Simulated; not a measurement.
## V_F (site 2) (+1) in a 32-atom cell of YF3 (Pnma)

Wanted: the geometry of V_F (site 2) at charge +1 in YF3 (Pnma), and the states that it brings. We take a cell of 32 host atoms with 1 F taken out.

Method: plane-wave PAW DFT, PBEsol; relaxation and single points of a defect supercell at fixed charge in a uniform background.

### Step 1. Starting point

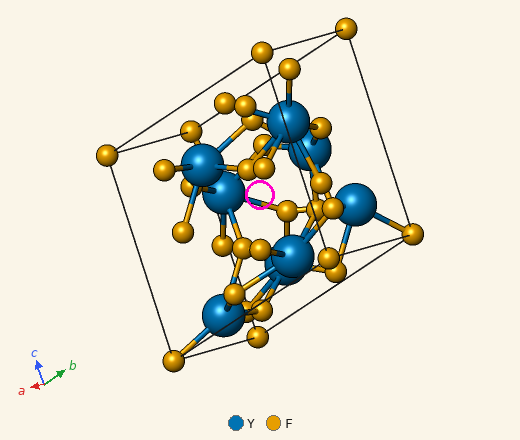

The starting structure, seen slightly off an axis (yttrium blue, fluorine orange). A ring marks the centre wherever it is empty. Bonds to atoms that aren't drawn are left out. Some periodic images of atoms are drawn too.

The cell holds 31 atoms: 8 Y and 23 F. Cell: a = 8.116 Å, b = 7.692 Å, c = 9.320 Å, α = 56.0°, β = 51.8°, γ = 72.2°. It derives from YF3 (space group Pnma). Nearest the centre at fractional (0.362, 0.260, 0.575): Y5 at 2.28 Å, Y2 at 2.28 Å, Y3 at 2.30 Å, F24 at 2.50 Å, F30 at 2.56 Å, F18 at 2.57 Å, F13 at 2.58 Å, F14 at 2.58 Å. The cell carries charge +1.

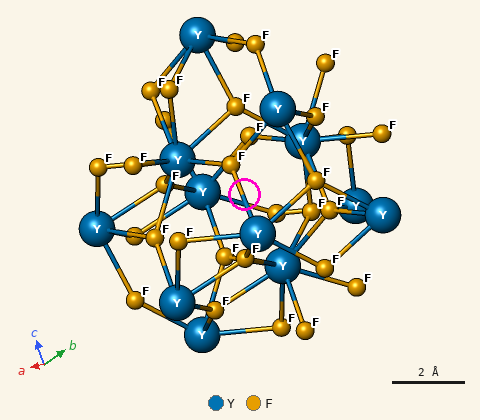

The atoms within 5 Å of the centre. A ring marks the centre wherever it is empty.

Coordinates:

```xyz
31
Lattice="0.0000 6.8393 4.3693 6.3308 0.0000 4.3693 6.3308 6.8393 0.0000" Properties=species:S:1:pos:R:3 pbc="T T T"
Y    10.3250    5.1295    4.1013
Y     3.9942    5.1295    4.1013
Y     5.5020    8.5492    1.9167
Y     5.5020    8.5492    6.2860
Y     7.1596    5.1295    2.4525
Y     7.1596    5.1295    6.8218
Y     8.6674    8.5492    4.6372
Y     2.3366    8.5492    4.6372
F     1.0449    2.9878    1.6515
F     7.3758    9.8272    6.0207
F     8.4513    3.8515    3.8361
F     2.1205    3.8515    3.8361
F    10.5412    7.2712    4.9024
F     4.2103    7.2712    4.9024
F     5.2859    6.4075    7.0871
F     3.3117    1.7098    2.5755
F     9.6425    8.5492    6.9447
F     6.1846    5.1295    4.7601
F     6.1846   11.9688    4.7601
F     6.4771    1.7098    3.9784
F     6.4771    8.5492    3.9784
F     3.0191    5.1295    1.7938
F     9.3500   11.9688    6.1631
F     7.3758    7.2712    1.6515
F     7.3758    7.2712    6.0207
F     8.4513    6.4075    3.8361
F     2.1205    6.4075    3.8361
F    10.5412    9.8272    4.9024
F     4.2103    9.8272    4.9024
F     5.2859    3.8515    2.7178
F    11.6167   10.6908    7.0871
```

Known beforehand: the electronic dielectric constant, (2.82, 2.74, 2.68), and the static one, (10.04, 9.92, 15.72), from a response run on this crystal (DFPT, PBEsol) at that run's own cell.

The cell's shortest repeat is 7.7 Å.

### Step 2. Relaxing the atoms, PBEsol

The atoms start from small random displacements. Forces are taken at one point at (¼, ¼, ¼). The cell holds 1 electron fewer than the neutral one, with a uniform background that keeps it neutral on the whole.

qp1.relax/input.yaml

```yaml
crystal:
  lattice:
    - [0.0, 6.83932998, 4.36925667]
    - [6.33081894, 0.0, 4.36925667]
    - [6.33081894, 6.83932998, 0.0]
  atoms:
    - { symbol: "Y", position: [0.0288841, 0.90979782, 0.7211159] }
    - { symbol: "Y", position: [0.5288841, 0.40979782, 0.2211159] }
    - { symbol: "Y", position: [0.40979782, 0.0288841, 0.84020218] }
    - { symbol: "Y", position: [0.90979782, 0.5288841, 0.34020218] }
    - { symbol: "Y", position: [0.09020218, 0.4711159, 0.65979782] }
    - { symbol: "Y", position: [0.59020218, 0.9711159, 0.15979782] }
    - { symbol: "Y", position: [0.4711159, 0.59020218, 0.7788841] }
    - { symbol: "Y", position: [0.9711159, 0.09020218, 0.2788841] }
    - { symbol: F, position: [0.32488791, 0.05308451, 0.11197118] }
    - { symbol: F, position: [0.82488791, 0.55308451, 0.61197118] }
    - { symbol: F, position: [0.05308451, 0.82488791, 0.51005639] }
    - { symbol: F, position: [0.55308451, 0.32488791, 0.01005639] }
    - { symbol: F, position: [0.26005639, 0.86197118, 0.80308451] }
    - { symbol: F, position: [0.76005639, 0.36197118, 0.30308451] }
    - { symbol: F, position: [0.36197118, 0.26005639, 0.57488791] }
    - { symbol: F, position: [0.86197118, 0.76005639, 0.07488791] }
    - { symbol: F, position: [0.15817318, 0.43127629, 0.09182682] }
    - { symbol: F, position: [0.65817318, 0.93127629, 0.59182682] }
    - { symbol: F, position: [0.43127629, 0.65817318, 0.31872371] }
    - { symbol: F, position: [0.93127629, 0.15817318, 0.81872371] }
    - { symbol: F, position: [0.06872371, 0.84182682, 0.18127629] }
    - { symbol: F, position: [0.56872371, 0.34182682, 0.68127629] }
    - { symbol: F, position: [0.34182682, 0.06872371, 0.40817318] }
    - { symbol: F, position: [0.84182682, 0.56872371, 0.90817318] }
    - { symbol: F, position: [0.13802882, 0.23994361, 0.92511209] }
    - { symbol: F, position: [0.63802882, 0.73994361, 0.42511209] }
    - { symbol: F, position: [0.23994361, 0.63802882, 0.69691549] }
    - { symbol: F, position: [0.73994361, 0.13802882, 0.19691549] }
    - { symbol: F, position: [0.44691549, 0.67511209, 0.98994361] }
    - { symbol: F, position: [0.94691549, 0.17511209, 0.48994361] }
    - { symbol: F, position: [0.17511209, 0.44691549, 0.38802882] }
    - { symbol: F, position: [0.67511209, 0.94691549, 0.88802882] }
  supercell: [1, 1, 1]
  defects: [{ vacancy: 14 }]
total_charge: 1
basis:
  ecutwfc: 420
  xc_grid: 2
hamiltonian:
  xc: pbesol
  pseudopotentials: { kind: paw, paw: { folder: soft_1 }, xc_functional: pbe }
kpoints:
  mp_grid: { grid: [1, 1, 1], shift: [0.25, 0.25, 0.25] }
scf:
  occupations: { method: fixed }
  max_iter: 60
output:
  forces: true
  charged_corrections: { epsilon: [2.82, 2.74, 2.68], static_epsilon: [10.04, 9.92, 15.72] }
relax:
  f_tol: 0.03
  max_steps: 80
  random_displacement: { seed: 9427 }
checkpoint:
  write: "../qp1.relax.run"
  compress: false
  write_wavefunctions: true
  write_every: 100000
```

Launch:

```bash
> dft run input.yaml --threads 4 --pin off --max-ram 15073MiB --backend cpu --events-out ev --progress --plain --runs-dir out
```

Numbers of over 12 decimals in the logs are rounded to 6 here.

The program printed:

```text
[... repeated set-up lines and file paths are left out, and long positions are rounded to six places ...]
Engine: dft, aarch64-unknown-linux-gnu
Pseudopotentials: kind: paw
Pseudopotential: Y, paw, valence charge 11, recommended cutoff 420 eV (normal), soft_1/Y.paw
Pseudopotential: F, paw, valence charge 7, recommended cutoff 420 eV (normal), soft_1/F.paw
Functional definition: PBEsol
  exchange = pbesol_x
  correlation = pbesol_c
Crystal: 31 atoms, lattice volume = 378.365 Å³
Basis set: ecut = 420 eV, 7413 PW (Γ), exchange–correlation on 120×108×128 points (8 copies of the dense FFT grid, shifted against one another)
Bands: 155, of which v1, the nominal top of the filled ones, is band 124 counted from 1 (123 counted from 0)
Symmetry: 1 space group operations
k-points: 1
Non-local potential: Y, projectors of the file, l = 0: 3, l = 1: 2, l = 2: 2, l = 3: 1
Non-local potential: F, projectors of the file, l = 0: 2, l = 1: 2, l = 2: 1
PAW form: soft (Blöchl's): semilocal exchange-correlation on the pseudo side does not see the compensation charge
PAW frozen core: Y, regenerated for the run's functional, and the local potential with it (the file was generated under x = pbe(κ = 0.804, μ = 0.219515), c = pbe(β = 0.066725))
PAW frozen core: F, regenerated for the run's functional, and the local potential with it (the file was generated under x = pbe(κ = 0.804, μ = 0.219515), c = pbe(β = 0.066725))
PAW one-centre angular grid: Y, 590 points (default); XC on 64 Gauss nodes
PAW one-centre angular grid: F, 110 points (default); XC on 64 Gauss nodes
Initial density: superposition of atomic densities (chi_scale 0.1, normalization cell, long waves kept (reshape's long-wave potential 0.13 eV rms))
Initial wavefunctions: pseudopotential atomic-orbital guess
Functional: x = pbesol(κ = 0.804, μ = 0.123457), c = pbesol(β = 0.046)
SCF iter   1: F=—  HF=-48853.828409 eV  |F-HF|=—  |Δ(HF+E_count)|=         —  Δρ=9.98e-2  dr2=3.64e1  ethr=3.10e-3  ⟨swp⟩=5.0  Hψ=453  notcnv=0  defer=28
preconditioner: auto → Resta (q_TF=auto, 2.543 Å⁻¹)  ε∞=4.3  [insulator: Δε(μ)=3.083 eV  Ē_g=16.038 eV  n_scr=102 (ndim 8)  ℏωp=29.1 eV  f_vac=0.000  ε∞_Penn≈4.3]
SCF iter   2: F=—  HF=-48844.460002 eV  |F-HF|=—  |Δ(HF+E_count)|=    9.37e0  Δρ=3.64e-2  dr2=5.40e0  ethr=3.10e-3  ⟨swp⟩=3.0  Hψ=298  notcnv=0  defer=27
SCF iter   3: F=—  HF=-48843.253347 eV  |F-HF|=—  |Δ(HF+E_count)|=    1.21e0  Δρ=1.60e-2  dr2=1.68e0  ethr=2.18e-3  ⟨swp⟩=3.0  Hψ=256  notcnv=0  defer=28
SCF iter   4: F=—  HF=-48842.827590 eV  |F-HF|=—  |Δ(HF+E_count)|=   4.26e-1  Δρ=4.80e-3  dr2=9.43e-2  ethr=6.76e-4  ⟨swp⟩=4.0  Hψ=260  notcnv=0  defer=29
SCF iter   5: F=—  HF=-48842.855727 eV  |F-HF|=—  |Δ(HF+E_count)|=   2.81e-2  Δρ=4.33e-3  dr2=4.39e-2  ethr=3.80e-5  ⟨swp⟩=2.0  Hψ=271  notcnv=0  defer=29
SCF iter   6: F=—  HF=-48842.849046 eV  |F-HF|=—  |Δ(HF+E_count)|=   6.68e-3  Δρ=7.42e-4  dr2=2.21e-3  ethr=1.77e-5  ⟨swp⟩=2.0  Hψ=233  notcnv=0  defer=29
SCF iter   7: F=—  HF=-48842.851736 eV  |F-HF|=—  |Δ(HF+E_count)|=   2.69e-3  Δρ=2.33e-4  dr2=2.17e-4  ethr=8.91e-7  ⟨swp⟩=3.0  Hψ=255  notcnv=0  defer=29
SCF iter   8: F=—  HF=-48842.851933 eV  |F-HF|=—  |Δ(HF+E_count)|=   1.96e-4  Δρ=1.91e-4  dr2=8.93e-5  ethr=8.75e-8  ⟨swp⟩=2.0  Hψ=244  notcnv=0  defer=29
SCF iter   9: F=-48842.851944 eV  HF=-48842.851935 eV  |F-HF|=8.92e-6  |Δ(HF+E_count)|=   2.21e-6  Δρ=4.69e-5  dr2=9.77e-6  ethr=9.07e-9  ⟨swp⟩=2.0  Hψ=549  notcnv=0
SCF 1 converged in 9 iterations: F = -48842.851944 eV  dr2 = 9.77e-6
  greatest PAW one-centre occupation: 0.993 electrons in one spin orbital (limit 2), on the Y atom at site 3 (counted from 0), in its partial waves of l = 0
relax step   1: F+E_penalty+E_count = -48842.85194396 eV  Δ(F+E_penalty+E_count) = +0.000e0 eV  max|allowed force component| = 2.378e0 eV/Å  Δτ_max = 0.0000 Å  (9 SCF iters, dr2 threshold 2.25e-5 eV, accepted)
[... the SCF cycles and remarks between the steps are left out from here to the last step ...]
relax step   2: F+E_penalty+E_count = -48844.25405556 eV  Δ(F+E_penalty+E_count) = -1.402e0 eV  max|allowed force component| = 1.233e0 eV/Å  Δτ_max = 0.1967 Å  (7 SCF iters, dr2 threshold 1.00e-4 eV, accepted)
relax step   3: F+E_penalty+E_count = -48844.54666952 eV  Δ(F+E_penalty+E_count) = -2.926e-1 eV  max|allowed force component| = 8.898e-2 eV/Å  Δτ_max = 0.1893 Å  (6 SCF iters, dr2 threshold 9.50e-5 eV, accepted)
SCF iter   1: F=—  HF=-48844.553482 eV  |F-HF|=—  |Δ(HF+E_count)|=         —  Δρ=1.60e-3  dr2=5.10e-3  ethr=2.10e-5  ⟨swp⟩=6.0  Hψ=319  notcnv=0  defer=29
SCF iter   2: F=—  HF=-48844.552498 eV  |F-HF|=—  |Δ(HF+E_count)|=   9.84e-4  Δρ=7.87e-4  dr2=1.21e-3  ethr=2.06e-6  ⟨swp⟩=2.0  Hψ=168  notcnv=0  defer=29
SCF iter   3: F=—  HF=-48844.552320 eV  |F-HF|=—  |Δ(HF+E_count)|=   1.78e-4  Δρ=2.18e-4  dr2=1.10e-4  ethr=4.90e-7  ⟨swp⟩=2.0  Hψ=242  notcnv=0  defer=29
SCF iter   4: F=—  HF=-48844.552321 eV  |F-HF|=—  |Δ(HF+E_count)|=   1.22e-6  Δρ=6.50e-5  dr2=1.19e-5  ethr=4.45e-8  ⟨swp⟩=2.0  Hψ=236  notcnv=0  defer=27
SCF iter   5: F=—  HF=-48844.552363 eV  |F-HF|=—  |Δ(HF+E_count)|=   4.21e-5  Δρ=1.41e-5  dr2=7.64e-7  ethr=4.80e-9  ⟨swp⟩=2.0  Hψ=190  notcnv=0  defer=27
SCF iter   6: F=—  HF=-48844.552364 eV  |F-HF|=—  |Δ(HF+E_count)|=   3.83e-7  Δρ=9.71e-6  dr2=2.11e-7  ethr=4.03e-11  ⟨swp⟩=4.0  Hψ=523  notcnv=0
SCF iter   7: F=-48844.552364 eV  HF=-48844.552364 eV  |F-HF|=8.51e-9  |Δ(HF+E_count)|=   2.61e-8  Δρ=1.60e-6  dr2=9.94e-9  ethr=4.03e-11  ⟨swp⟩=4.0  Hψ=468  notcnv=0
SCF 4 converged in 7 iterations: F = -48844.552364 eV  dr2 = 9.94e-9
relax step   4: F+E_penalty+E_count = -48844.55236381 eV  Δ(F+E_penalty+E_count) = -5.694e-3 eV  max|allowed force component| = 1.013e-2 eV/Å  Δτ_max = 0.0231 Å  (7 SCF iters, accepted)
NSCF: frozen V_eff on 1 k-points
the band table was solved once a step of the walk had ended and its energy, with any forces and stress, was formed, with the checks that follow a solve (717 applications of the Hamiltonian). They found nothing against the state; [...]
SCF converged after 7 iterations
Free energy (F): -48844.552364 eV
Harris-Foulkes:  -48844.552364 eV  (|F-HF|=8.51e-9)
Internal energy: -48844.552364 eV  (E = F + TS)
E sigma→0 (E₀):  -48844.552364 eV
Fermi energy:    5.355011 eV
--- Per-component energies (eV) ---
  E_band       = -1308.993482
  E_kinetic    = 7063.166348
  E_local      = -16319.512262  (includes V_loc(G=0)·N_el)
  E_nonlocal   = 2223.580233
  E_hartree    = 5801.313122
  E_xc         = -3169.897836
  E_vxc        = -3900.665608  (∫ρ·V_xc dr)
  E_paw        = -26660.684610  (= ΣΔE_a)
  E_vpaw       = -1978.203016  (= ΣTr[D̂ρ^β])
  E_aug_tail   = 0.016337  (compensation charges beyond the density's cutoff)
  E_ewald      = -17784.700065
  E_core_change = 2.166368  (= ΣΔE_core)
  E_smearing   = -0.000000  (= −TS)
  E_closure    = 0.000000  (closes the sum)
  E_deformation_potential = 16.722363  (in the stress; not in F)
  Σ components = -48844.552364   (vs F -48844.552364, Δ=0.00e0)
--- Forces (eV/Å), atoms counted from 1 ---
  atom   1  Y      0.00689846     0.00232665     0.01013178
  atom   2  Y     -0.00200609    -0.00796700    -0.00504000
  atom   3  Y     -0.00407709     0.00518336     0.00297857
  atom   4  Y     -0.00197307     0.00443134     0.00598649
  atom   5  Y     -0.00734933    -0.00617995    -0.00710363
  atom   6  Y      0.00650712     0.00292418    -0.00492272
  atom   7  Y      0.00030598    -0.00176422    -0.00274591
  atom   8  Y     -0.00097687     0.00049224    -0.00258264
  atom   9  F      0.00093536     0.00331145    -0.00265870
  atom  10  F      0.00141287     0.00068900     0.00198524
  atom  11  F     -0.00576696     0.00146246    -0.00006603
  atom  12  F     -0.00146712     0.00243841     0.00160695
  atom  13  F      0.00317725     0.00355913     0.00219470
  atom  14  F      0.00014575    -0.00109389    -0.00324996
  atom  15  F      0.00141673     0.00059377    -0.00218228
  atom  16  F     -0.00010174     0.00217203     0.00145210
  atom  17  F      0.00002928     0.00049740    -0.00137602
  atom  18  F      0.00427905    -0.00079743     0.00530373
  atom  19  F     -0.00585546    -0.00527907     0.00327460
  atom  20  F     -0.00206777     0.00195768    -0.00352969
  atom  21  F     -0.00003653     0.00275419    -0.00196995
  atom  22  F     -0.00155751    -0.00177952    -0.00317083
  atom  23  F      0.00085497     0.00136713     0.00038150
  atom  24  F     -0.00193584    -0.00156040     0.00121846
  atom  25  F     -0.00136148    -0.00288880    -0.00094281
  atom  26  F     -0.00399594    -0.00409594    -0.00103674
  atom  27  F      0.00318546    -0.00154942    -0.00208018
  atom  28  F      0.00213663     0.00019496     0.00269556
  atom  29  F      0.00499563    -0.00226091     0.00243896
  atom  30  F      0.00399600     0.00399084     0.00660850
  atom  31  F      0.00025020    -0.00317134    -0.00359181
  max |Σ_I F_I| component: 4.17e-5 eV/Å
--- Charged-cell corrections in eV (Makov–Payne, q = +1.000 e, ε = [10.040, 9.920, 15.720]) ---
  F (periodic)     = -48844.552364  (uncorrected; the corrections below are reported, never added to it)
  E_corr1          = +0.246170  (monopole, q²α_M/2ε̄L, of the cell on which ε is isotropic)
  F Makov-Payne    = -48844.306194  (F + E_corr1; no measured alignment; for a localised charge, not one spread in a band: unchecked)
  no potential alignment in this run, which stands beside a crystal: run the host's input off dft write-host-input, and read the two finished runs by dft place-levels (neither reads a slab, a wire or a sheet, whose cell leaves a vacuum)
--- Band table (eV) ---
  k-point 0: bands = ["-33.1710", "-33.1465", "-33.1371", "-33.1218", [... 147 left out ...] "15.1481", "15.2313", "15.3494", "15.4046"]
--- Relaxed structure (4 steps of the walk, 4 accepted, 0 SCFs on fresh bases) ---
  F+E_penalty+E_count = -48844.55236381 eV   max|allowed force component| = 1.013e-2 eV/Å
  atoms:
    - { symbol: Y, position: [0.033427, 0.921396, 0.716808] }
    - { symbol: Y, position: [0.536017, 0.412097, 0.206090] }
    - { symbol: Y, position: [0.419872, 0.014855, 0.852123] }
    - { symbol: Y, position: [0.907095, 0.526300, 0.341965] }
    - { symbol: Y, position: [0.077718, 0.485601, 0.659415] }
    - { symbol: Y, position: [0.593525, 0.967560, 0.162880] }
    - { symbol: Y, position: [0.466914, 0.590011, 0.776577] }
    - { symbol: Y, position: [0.970434, 0.090539, 0.277610] }
    - { symbol: F, position: [0.325500, 0.049256, 0.116609] }
    - { symbol: F, position: [0.823347, 0.558448, 0.607352] }
    - { symbol: F, position: [0.056212, 0.833238, 0.507116] }
    - { symbol: F, position: [0.555945, 0.323319, 0.003648] }
    - { symbol: F, position: [0.270920, 0.890427, 0.784756] }
    - { symbol: F, position: [0.732795, 0.350297, 0.324057] }
    - { symbol: F, position: [0.866757, 0.757470, 0.074624] }
    - { symbol: F, position: [0.146808, 0.425768, 0.091707] }
    - { symbol: F, position: [0.661205, 0.930845, 0.593436] }
    - { symbol: F, position: [0.424349, 0.626320, 0.346409] }
    - { symbol: F, position: [0.931466, 0.163631, 0.814846] }
    - { symbol: F, position: [0.072750, 0.838995, 0.183399] }
    - { symbol: F, position: [0.569028, 0.339683, 0.679018] }
    - { symbol: F, position: [0.356231, 0.080721, 0.404538] }
    - { symbol: F, position: [0.837873, 0.573943, 0.905640] }
    - { symbol: F, position: [0.170134, 0.239714, 0.880124] }
    - { symbol: F, position: [0.637652, 0.741651, 0.424869] }
    - { symbol: F, position: [0.233496, 0.645566, 0.701087] }
    - { symbol: F, position: [0.756752, 0.143992, 0.179305] }
    - { symbol: F, position: [0.436569, 0.666185, 0.996172] }
    - { symbol: F, position: [0.943450, 0.176744, 0.489960] }
    - { symbol: F, position: [0.180252, 0.427169, 0.404231] }
    - { symbol: F, position: [0.675441, 0.933749, 0.899912] }
```

The job ended after 11 s (4 threads of Arm Neoverse V1, shared host; peak memory 0.7 GiB; 39 s of CPU time).

Relaxation path:

```
step  energy less that of the first step (eV)  largest force component (eV/Å)
   1                                   0.0000                          2.3779
   2                                  -1.4021                          1.2328
   3                                  -1.6947                          0.0890
   4                                  -1.7004                          0.0101
```

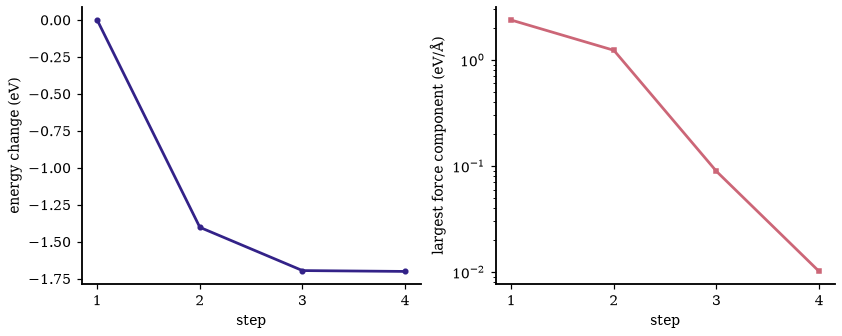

Energy and largest force along the relaxation.

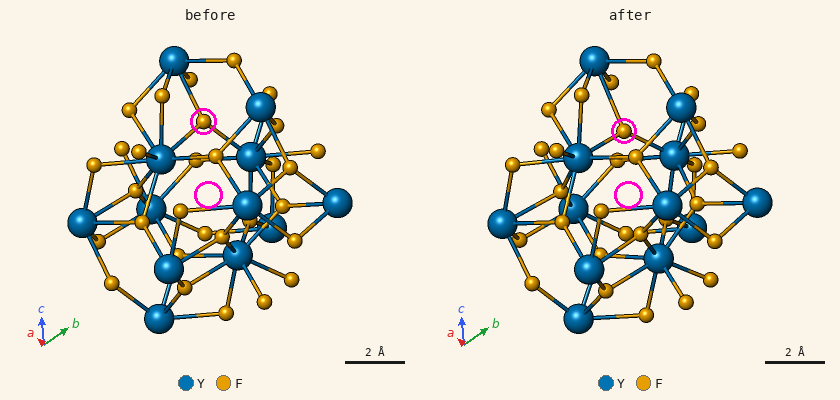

Before and after: the atoms that start within 5 Å of the centre. F24, which moves most, is ringed if it is among them. A ring with no atom in it marks the empty centre.

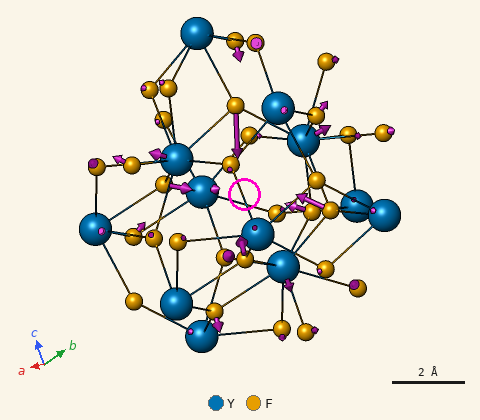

Displacements in the relaxation from the typed sites near the centre, exaggerated, the mean shift taken out; the longest in the cell stands for 0.32 Å. A ring marks the centre wherever it is empty.

The atoms that moved most (Å, from the sites as typed, ahead of the random displacement, the mean shift of all atoms taken out):

| atom | dx | dy | dz | length |
| --- | --- | --- | --- | --- |
| F24 | -0.279 | -0.091 | 0.137 | 0.324 |
| F18 | -0.020 | 0.139 | -0.172 | 0.222 |
| F13 | 0.071 | -0.054 | 0.169 | 0.191 |
| F14 | 0.066 | -0.046 | -0.173 | 0.190 |
| F30 | -0.016 | 0.143 | -0.066 | 0.158 |
| Y3 | -0.007 | 0.148 | -0.020 | 0.149 |
| F22 | 0.060 | 0.071 | 0.113 | 0.146 |
| Y5 | 0.096 | -0.091 | 0.006 | 0.132 |

Final coordinates:

```xyz
31
Lattice="0.0000 6.8393 4.3693 6.3308 0.0000 4.3693 6.3308 6.8393 0.0000" Properties=species:S:1:pos:R:3 pbc="T T T"
Y    10.3712    5.1311    4.1719
Y     3.9136    5.0755    4.1426
Y     5.4887    8.6996    1.8994
Y     5.4968    8.5427    6.2629
Y     7.2489    5.0415    2.4613
Y     7.1566    5.1733    6.8208
Y     8.6516    8.5046    4.6180
Y     2.3307    8.5358    4.6357
F     1.0501    3.0237    1.6374
F     7.3805    9.7850    6.0374
F     8.4855    3.8528    3.8862
F     2.0700    3.8272    3.8417
F    10.6053    7.2201    5.0742
F     4.2692    7.2282    4.7323
F     5.2678    6.4384    7.0967
F     3.2760    1.6313    2.5017
F     9.6499    8.5809    6.9561
F     6.1582    5.2715    4.5906
F     6.1946   11.9436    4.7848
F     6.4726    1.7519    3.9836
F     6.4492    8.5358    3.9704
F     3.0721    5.2032    1.9092
F     9.3670   11.9245    6.1686
F     7.0895    7.1831    1.7907
F     7.3850    7.2669    6.0265
F     8.5254    6.3919    3.8408
F     2.0467    6.4020    3.9356
F    10.5241    9.7990    4.8182
F     4.2208    9.8036    4.8944
F     5.2634    3.9975    2.6540
F    11.6086   10.7744    7.0310
```

The largest force component ends at 0.0101 eV/Å, within the tolerance of 0.03 eV/Å. The energy fell by 1.70 eV, counted from the randomly displaced start.

The atoms nearest to the centre after the run:

| atom | distance (Å) |
| --- | --- |
| F24 | 2.171 |
| F18 | 2.358 |
| Y2 | 2.385 |
| F13 | 2.395 |
| F14 | 2.401 |
| Y5 | 2.405 |
| F30 | 2.411 |
| Y3 | 2.442 |

(Part 1 of 2 ends here.)

[Logs are printed without paths, hosts, clocks, repeated set-up lines and the standing remarks that a program may print on its own settings, such as how far it seeks lower states.]

[Hosts, paths, dates, database ids (printed as entryN), source tags and the programs' standing remarks are cut or masked in the printed files.]

[A defect's name tells the site on which it was built; relaxed atoms can leave that site.]

[For some hosts the program warned that the k-mesh of the response run may be too coarse for force constants and the static dielectric constant; such warnings are not shown here.]
